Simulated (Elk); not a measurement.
# How TaC absorbs and reflects light

Aim: the dielectric function of TaC, and the optical constants that follow from it. The cell comes from an older database entry, whose edges can differ from later determinations, mostly by under a per cent.

Calculated with Elk 11.2.3 (patched build); DFT, LDA, all-electron APW+lo, Dirac cores, scalar-relativistic bands, independent-particle optical response without local fields.

The database entry behind the starting cell differs from later determinations by our own check (0.1 to 0.3 % short, probably kX units), so it need not match the best structure at ambient conditions.

**1. Starting point**

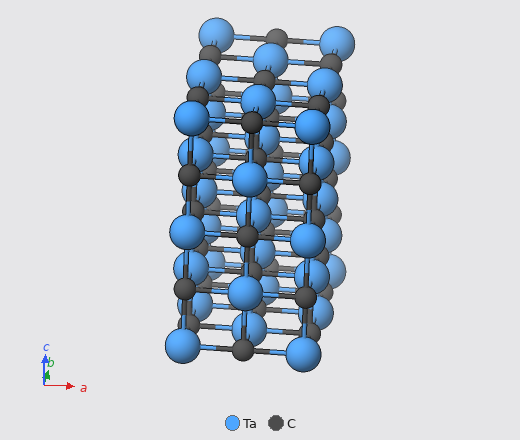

The cell as given, slightly off an axis (tantalum blue, carbon dark grey). 1×2×2 cells are drawn. This picture shows the conventional cell, with its axes. Some periodic images of atoms are drawn too.

**2. Ground state**

First the ground state: is it a metal or has it a gap?

This step: DFT, LDA, all-electron APW+lo, Dirac cores, scalar-relativistic bands, ground state (Elk 11.2.3 (patched build)).

elk.in

```
tasks
  0
  120

xctype
  3

nempty
  12

lorbcnd
  .true.

rgkmax
  7.0

swidth
  0.0018375

maxscl
  100

epsengy
  1e-05

sppath
  './'

avec
  0.000000000000 4.200861175043 4.200861175043
  4.200861175043 0.000000000000 4.200861175043
  4.200861175043 4.200861175043 0.000000000000

atoms
  2
  'Ta.in'
  1
  0.000000000000 0.000000000000 0.000000000000   0.000 0.000 0.000
  'C.in'
  1
  0.500000000000 0.500000000000 0.500000000000   0.000 0.000 0.000

ngridk
  12 12 12
```

Launch:

```sh
$ OMP_NUM_THREADS=4 elk
```

Numbers of over 12 decimals in the logs are rounded to 6 here.

What it wrote:

```text
┌─────────────────────────┐
│ Elk code version 11.2.3 │
└─────────────────────────┘

All units are atomic (Hartree, Bohr, etc.)

┌─────────────────────────────────────────────────┐
│ Ground-state run starting from atomic densities │
└─────────────────────────────────────────────────┘

Lattice vectors :
   0.000000000       4.200861175       4.200861175
   4.200861175       0.000000000       4.200861175
   4.200861175       4.200861175       0.000000000

Reciprocal lattice vectors :
 -0.7478449115      0.7478449115      0.7478449115
  0.7478449115     -0.7478449115      0.7478449115
  0.7478449115      0.7478449115     -0.7478449115

Unit cell volume      :    148.2671655
Brillouin zone volume :    1.672994912

Muffin-tin inner radius fraction :   0.1000000000E-01

Nuclei treated as point charges

Species : 1 (Ta)
 parameters loaded from : Ta.in
 name : tantalum
 nuclear charge    :   -73.00000000
 electronic charge :    73.00000000
 atomic mass :    329847.8435
 muffin-tin radius :    2.526611150
 number of radial points in muffin-tin :    697
 inner part over the whole radius :   0.9981235117E-02
 number on inner part of muffin-tin    :    499
 approximate nuclear radius :   0.1005189763E-03
 number of mesh points to nuclear radius :    262
 atomic positions (lattice), magnetic fields (Cartesian) :
  1 :   0.00000000  0.00000000  0.00000000    0.00000000  0.00000000  0.00000000

Species : 2 (C)
 parameters loaded from : C.in
 name : carbon
 nuclear charge    :   -6.000000000
 electronic charge :    6.000000000
 atomic mass :    21894.16674
 muffin-tin radius :    1.624250025
 number of radial points in muffin-tin :    297
 inner part over the whole radius :   0.9993962272E-02
 number on inner part of muffin-tin    :    203
 approximate nuclear radius :   0.4747601631E-04
 number of mesh points to nuclear radius :     84
 atomic positions (lattice), magnetic fields (Cartesian) :
  1 :   0.50000000  0.50000000  0.50000000    0.00000000  0.00000000  0.00000000

Total number of atoms per unit cell :    2
Total muffin-tin volume :    85.51149724
 ratio of muffin-tin to unit cell volume :   0.5767392732

Spin treatment :
 spin-unpolarised

Number of Bravais lattice symmetries :   48
Number of crystal symmetries         :   48
Crystal has inversion symmetry
Real symmetric eigensolver will be used

k-point grid :     12    12    12
k-point offset :    0.000000000       0.000000000       0.000000000
k-point set is reduced with full crystal symmetry group
Total number of k-points :       72

Muffin-tin radius times maximum |G+k| :    7.000000000
 using average radius
Maximum |G+k| for APW functions       :    3.372794080
Maximum (1/2)|G+k|²                   :    5.687869955
Maximum |G| for potential and density :    12.00000000
Constant for pseudocharge density :    8
 order of it for each species :   15  15
 order of it for pair densities of each species (exact exchange by exxq0 0: 15) :   14   4
Radial integration step length :    1

G-vector grid sizes :     24    24    24
Number of G-vectors :     4285

Maximum angular momentum used for
 APW functions            :    8
 outer part of muffin-tin :    6
 inner part of muffin-tin :    2

Total nuclear charge    :   -79.00000000
Total core charge       :    48.00000000
Total valence charge    :    31.00000000
Total excess charge     :    0.000000000
Total electronic charge :    79.00000000

Effective Wigner radius, rₛ :   0.7652025843

Number of empty states         :     24
Total number of valence states :     40
Total number of core states    :     48

Conduction state local-orbitals added automatically
Third-order local-orbitals added for an l without core states : F
Total number of local-orbitals :    130

Exchange-correlation functional :      3     0     0
 Perdew-Wang/Ceperley-Alder, Phys. Rev. B 45, 13244 (1992)
 gradient requirement :    0
 local density approximation (LDA)

Smearing type :    3
 Fermi-Dirac
Smearing width :   0.1837500000E-02
Effective electronic temperature (K) :    580.2366081

Mixing type :    3
 Broyden mixing, J. Phys. A: Math. Gen. 17, L317 (1984)

Kohn-Sham potential initialised from atomic data

┌──────────────────────────────┐
│ Self-consistent loop started │
└──────────────────────────────┘

┌─────────────────┐
│ Loop number : 1 │
└─────────────────┘

Energies :
 Fermi                       :     0.359343
 sum of occupied eigenvalues :     -9569.3134052136
 electron kinetic            :      17556.874302664
 core electron kinetic       :      16967.403531957
 Coulomb                     :     -32898.702236265
 Coulomb potential           :     -26723.602005063
 nuclear-nuclear             :     -1520.6638333590
 electron-nuclear            :     -36063.372493387
 Hartree                     :      4685.3340904811
 Madelung                    :     -19536.901233733
 xc potential                :     -402.58570281489
 exchange                    :     -305.30009550595
 correlation                 :     -7.944869
 electron entropic           :    -0.83211429048528E-04
 total energy                :     -15655.072981020

Density of states at Fermi energy :    6.375762862
 (states/Hartree/unit cell)

Estimated indirect band gap :   0.6073700171E-02
 from k-point 18 to k-point 8
Estimated direct band gap   :   0.2021759216E-01
 at k-point 18

Charges :
 core                        :    48.00000000
 valence                     :    31.00000000
 interstitial                :    2.941819745
 muffin-tins (core leakage)
  species : 1 (Ta)
   atom 1                    :    70.48601921     ( -0.3302493560E-05)
  species : 2 (C)
   atom 1                    :    5.572161047     (  0.1440201287E-04)
 total in muffin-tins        :    76.05818025
 total calculated charge     :    78.99965998
 total charge                :    79.00000000
 error                       :   0.3400223648E-03

┌─────────────────┐
│ Loop number : 2 │
└─────────────────┘

Energies :
 Fermi                       :     0.360679
 sum of occupied eigenvalues :     -9569.4245014421
 electron kinetic            :      17557.031803845
 core electron kinetic       :      16967.544866875
 Coulomb                     :     -32898.967292305
 Coulomb potential           :     -26723.282927125
 nuclear-nuclear             :     -1520.6638333590
 electron-nuclear            :     -36064.224296496
 Hartree                     :      4685.9208375503
 Madelung                    :     -19537.325828742
 xc potential                :     -403.17337816157
 exchange                    :     -305.30794830591
 correlation                 :     -7.944904
 electron entropic           :    -0.88483676013064E-04
 total energy                :     -15655.188429649

Density of states at Fermi energy :    6.891683826
 (states/Hartree/unit cell)

Estimated indirect band gap :   0.5599022380E-02
 from k-point 18 to k-point 8
Estimated direct band gap   :   0.1948781332E-01
 at k-point 18

Charges :
 core                        :    48.00000000
 valence                     :    31.00000000
 interstitial                :    2.945141472
 muffin-tins (core leakage)
  species : 1 (Ta)
   atom 1                    :    70.50261362     ( -0.3306624549E-05)
  species : 2 (C)
   atom 1                    :    5.552244913     (  0.1443207387E-04)
 total in muffin-tins        :    76.05485853
 total calculated charge     :    78.99966684
 total charge                :    79.00000000
 error                       :   0.3331555815E-03

RMS change in Kohn-Sham potential (target) :   0.3334064716     (  0.1000000000E-05)
Absolute change in total energy (target)   :   0.1154486285     (  0.1000000000E-04)

[... 14 loops left out ...]

┌──────────────────┐
│ Loop number : 17 │
└──────────────────┘

Energies :
 Fermi                       :     0.520876
 sum of occupied eigenvalues :     -9563.2177503979
 electron kinetic            :      17564.433453738
 core electron kinetic       :      16968.257696133
 Coulomb                     :     -32905.721269014
 Coulomb potential           :     -26711.615300873
 nuclear-nuclear             :     -1520.6638333590
 electron-nuclear            :     -36089.715964422
 Hartree                     :      4704.6585287671
 Madelung                    :     -19549.913618577
 xc potential                :     -416.03590326303
 exchange                    :     -305.53186614112
 correlation                 :     -7.946721
 electron entropic           :    -0.27727319578212E-03
 total energy                :     -15654.766680109

Density of states at Fermi energy :    26.38028850
 (states/Hartree/unit cell)

Estimated indirect band gap :   0.1442653713E-02
 from k-point 51 to k-point 68
Estimated direct band gap   :   0.3336565840E-01
 at k-point 2

Charges :
 core                        :    48.00000000
 valence                     :    31.00000000
 interstitial                :    2.998679193
 muffin-tins (core leakage)
  species : 1 (Ta)
   atom 1                    :    71.15478922     ( -0.3422028293E-05)
  species : 2 (C)
   atom 1                    :    4.846531588     (  0.1470749216E-04)
 total in muffin-tins        :    76.00132081
 total calculated charge     :    78.99989277
 total charge                :    79.00000000
 error                       :   0.1072302652E-03

RMS change in Kohn-Sham potential (target) :   0.9110409229E-08 (  0.1000000000E-05)
Absolute change in total energy (target)   :   0.4349405572E-05 (  0.1000000000E-04)

Convergence targets achieved

┌──────────────────┐
│ Loop number : 18 │
└──────────────────┘

Energies :
 Fermi                       :     0.520876
 sum of occupied eigenvalues :     -9563.2177506851
 electron kinetic            :      17564.433453236
 core electron kinetic       :      16968.257695675
 Coulomb                     :     -32905.721268792
 Coulomb potential           :     -26711.615300594
 nuclear-nuclear             :     -1520.6638333590
 electron-nuclear            :     -36089.715964247
 Hartree                     :      4704.6585288146
 Madelung                    :     -19549.913618494
 xc potential                :     -416.03590332640
 exchange                    :     -305.53186614079
 correlation                 :     -7.946721
 electron entropic           :    -0.27727319554479E-03
 total energy                :     -15654.766680389

Density of states at Fermi energy :    26.38028855
 (states/Hartree/unit cell)

Estimated indirect band gap :   0.1442653518E-02
 from k-point 51 to k-point 68
Estimated direct band gap   :   0.3336565814E-01
 at k-point 2

Charges :
 core                        :    48.00000000
 valence                     :    31.00000000
 interstitial                :    2.998679195
 muffin-tins (core leakage)
  species : 1 (Ta)
   atom 1                    :    71.15478922     ( -0.3422028399E-05)
  species : 2 (C)
   atom 1                    :    4.846531589     (  0.1470749204E-04)
 total in muffin-tins        :    76.00132080
 total calculated charge     :    78.99989277
 total charge                :    79.00000000
 error                       :   0.1072302632E-03

┌──────────────────────────────┐
│ Self-consistent loop stopped │
└──────────────────────────────┘

Wrote STATE.OUT
```

Wall time 10 s (4 threads of Arm Neoverse V1, shared host); peak memory 0.07 GiB; 33 s of CPU time.

Numbers from this step:

```
total energy           : -15655 Ha
Fermi energy           : 14.17 eV
DOS at the Fermi level : 0.9695 states/eV/cell
```

There are states at the Fermi level within the smearing, so the occupations stay smeared and the carriers get a Drude term.

**3. Independent particles**

With the density converged, the vertical transitions are summed over the zone.

This step: DFT, LDA, all-electron APW+lo, Dirac cores, scalar-relativistic bands, independent-particle optical response without local fields (Elk 11.2.3 (patched build)).

Changes to elk.in since step 2:

```diff
@@ -1,4 +1,9 @@
 tasks
-  0
-  120
+  121
+
+optcomp
+  1 1
+
+intraband
+  .true.
 
@@ -17,9 +22,7 @@
 swidth
-  0.0018375
+  0.0055124
 
-maxscl
-  100
-
-epsengy
-  1e-05
+wplot
+  400 100 0
+  0.0 0.58799
```

Launch:

```sh
$ OMP_NUM_THREADS=4 elk
```

What it wrote:

```text
┌─────────────────────────────────┐
│ Elk code version 11.2.3 started │
└─────────────────────────────────┘

┌────────────────────┐
│ Current task : 121 │
└────────────────────┘
Info(checkmt): changed muffin-tin radius of species 1 (Ta) from   2.8000 to   2.5266
Info(checkmt): changed muffin-tin radius of species 2 (C) from   1.8000 to   1.6243

Info(dielectric):
 dielectric tensor written to EPSILON_ij.OUT
 optical conductivity written to SIGMA_ij.OUT
 plasma frequency written to PLASMA_ij.OUT
 for components
  i = 1, j = 1

┌──────────────────┐
│ Elk code stopped │
└──────────────────┘
```

Run time: 2.5 s. Hardware: 4 threads; peak memory 0.02 GiB.

Numbers from this step:

| Property | Result |
| --- | --- |
| Drude plasma energy, first axis | 8.386 eV |

The Im ε, E ∥ x has structure finer than the step of the table below, so its rows give means over 1 eV, whole bins alone (the curve runs from 0.32 to 16.0 eV). Peaks (eV: height): 1.7: 13.4, 4.7: 15.7, 5.3: 16.0.

Sum at mesh points, not converged in k. The Im ε, E ∥ x by photon energy; means over each step:

| photon energy (eV) | Im ε, E ∥ x |
| --- | --- |
| 1 | 25.4 |
| 2 | 9.98 |
| 3 | 7.24 |
| 4 | 11.0 |
| 5 | 14.2 |
| 6 | 10.0 |
| 7 | 9.16 |
| 8 | 7.29 |
| 9 | 6.89 |
| 10 | 5.12 |
| 11 | 4.14 |
| 12 | 5.07 |
| 13 | 3.28 |
| 14 | 2.38 |
| 15 | 1.80 |

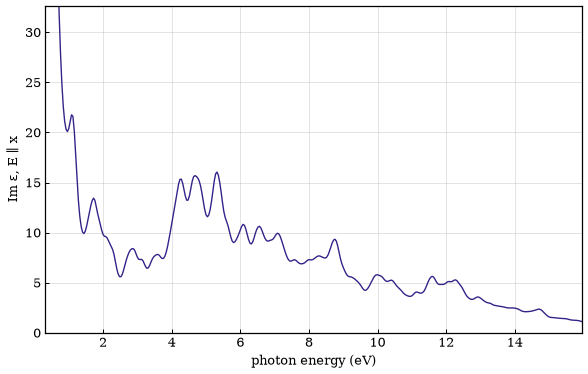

Im ε, E ∥ x against photon energy. Below 1 eV the curve runs off the scale.

Values under 1 per cm are given as 1; sum at mesh points, not converged in k. The absorption coefficient, E ∥ x by photon energy:

| photon energy (eV) | absorption coefficient, E ∥ x (1/cm) |
| --- | --- |
| 1.00 | 7.1e5 |
| 2.00 | 6.3e5 |
| 3.00 | 5.1e5 |
| 4.00 | 6.2e5 |
| 5.00 | 1.1e6 |
| 6.00 | 1.3e6 |
| 7.00 | 1.6e6 |
| 8.00 | 1.6e6 |
| 9.00 | 2.1e6 |
| 10.00 | 1.9e6 |
| 11.00 | 1.7e6 |
| 12.00 | 2.2e6 |
| 13.00 | 2.4e6 |
| 14.00 | 2.3e6 |
| 15.00 | 2.3e6 |

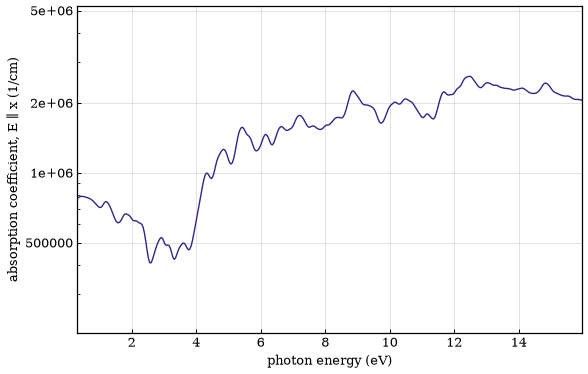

Absorption coefficient, E ∥ x, plotted against photon energy.

The loss function −Im 1/ε at q → 0, E ∥ x has structure finer than the step of the table below, so its rows give means over 1 eV, whole bins alone (the curve runs from 0.32 to 16.0 eV). Peaks (eV: height): 2.5: 0.179, 7.8: 0.144, 9.7: 0.215, 11.0: 0.252, 14.5: 0.284.

Sum at mesh points, not converged in k. Table of loss function −Im 1/ε at q → 0, E ∥ x by energy loss; means over each step:

| energy loss (eV) | loss function −Im 1/ε at q → 0, E ∥ x |
| --- | --- |
| 1 | 0.00862 |
| 2 | 0.0746 |
| 3 | 0.115 |
| 4 | 0.0601 |
| 5 | 0.0678 |
| 6 | 0.0997 |
| 7 | 0.108 |
| 8 | 0.136 |
| 9 | 0.129 |
| 10 | 0.179 |
| 11 | 0.220 |
| 12 | 0.174 |
| 13 | 0.191 |
| 14 | 0.244 |
| 15 | 0.268 |

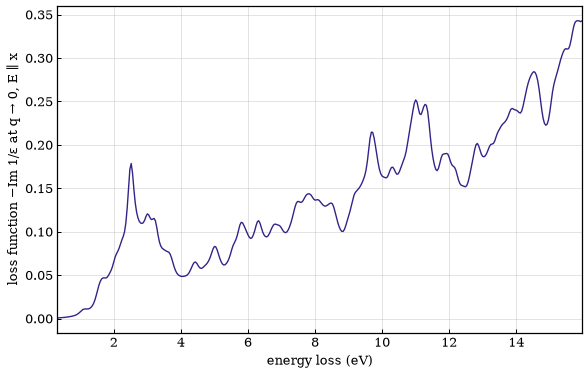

Loss function −Im 1/ε at q → 0, E ∥ x, plotted against energy loss.

The reflectivity at normal incidence, E ∥ x has structure finer than the step of the table below, so its rows give means over 1 eV, whole bins alone (the curve runs from 0.32 to 16.0 eV). Peaks (eV: height): 5.4: 51.0, 7.2: 46.8, 8.9: 51.1, 10.5: 43.7, 12.6: 51.1, 15.0: 55.0.

Sum at mesh points, not converged in k. Reflectivity at normal incidence, E ∥ x against photon energy; means over each step:

| photon energy (eV) | reflectivity at normal incidence, E ∥ x (%) |
| --- | --- |
| 1 | 89.9 |
| 2 | 59.9 |
| 3 | 31.5 |
| 4 | 37.7 |
| 5 | 45.6 |
| 6 | 42.8 |
| 7 | 43.8 |
| 8 | 39.1 |
| 9 | 46.0 |
| 10 | 39.5 |
| 11 | 36.5 |
| 12 | 40.9 |
| 13 | 48.5 |
| 14 | 47.2 |
| 15 | 50.2 |

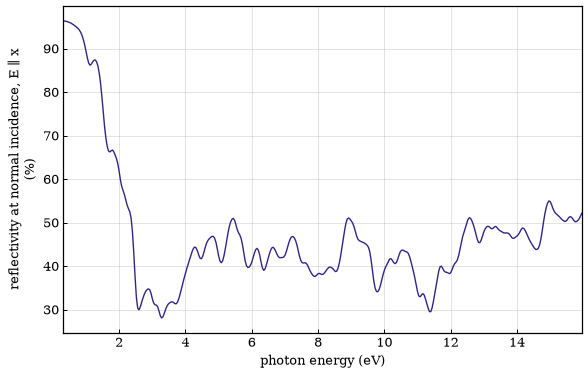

Reflectivity at normal incidence, E ∥ x, plotted against photon energy.

At chosen wavelengths:

| wavelength (nm) | n | k | R (%) | 1/α |
| --- | --- | --- | --- | --- |
| 1550 | 1.33 | 9.340 | 94.3 | 13 nm |
| 800 | 1.43 | 3.902 | 73.0 | 16 nm |
| 633 | 1.57 | 3.263 | 63.6 | 15 nm |
| 450 | 2.35 | 1.702 | 33.4 | 21 nm |
| 405 | 2.32 | 1.576 | 31.3 | 20 nm |
| 308 | 3.57 | 1.592 | 39.0 | 15 nm |
| 248 | 2.61 | 2.258 | 42.4 | 8.7 nm |

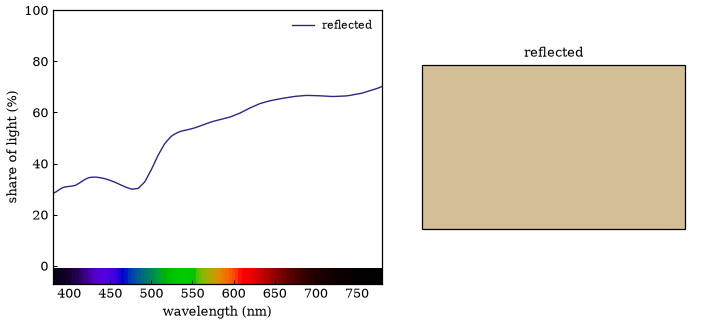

Light reflected across the visible range, with the colour that it makes of daylight (sRGB).

In reflection the computed colour is yellow: x = 0.364, y = 0.378, luminous reflectivity 53 %.

**4. Results**

```json
{
 "Drude plasma energy, first axis": "8.39 eV"
}
```

In words: At this level (LDA, independent particles) TaC is a metal with a Drude plasma energy of 8.4 eV. The mesh is too coarse to trust the carriers' weight, the reflectivity or the colour to better than tens of per cent. Along x the bare Drude plasma energy is 8.4 eV; Re ε first rises through zero at 2.52 eV, far lower, because interband transitions screen the carriers. Im ε is 5.6 there, so the loss peak at that energy is weak. In reflection the computed colour is yellow: x = 0.364, y = 0.378, luminous reflectivity 53 %. The carriers' damping of 0.15 eV is typed, not computed; at 0.8 eV the carriers give 80 % of Im ε along the first axis; the rest comes from the sum over bands, which at low energy also holds close bands and the noise of the mesh. Spin-orbit coupling is left out although heavy atoms are present. The sum runs over mesh points 0.20 Å⁻¹ apart with no interpolation, so peaks are partly noise of the mesh, and the Drude plasma energy, a sum over the Fermi surface, isn't converged.

[Machine, clock and banner lines and Python warnings are left out of the logs.]

[Logs are printed without paths, hosts, clocks, repeated set-up lines and the standing remarks that a program may print on its own settings, such as how far it seeks lower states.]

[Hosts, paths, dates, database ids (printed as entryN), source tags and the programs' standing remarks are cut or masked in the printed files.]
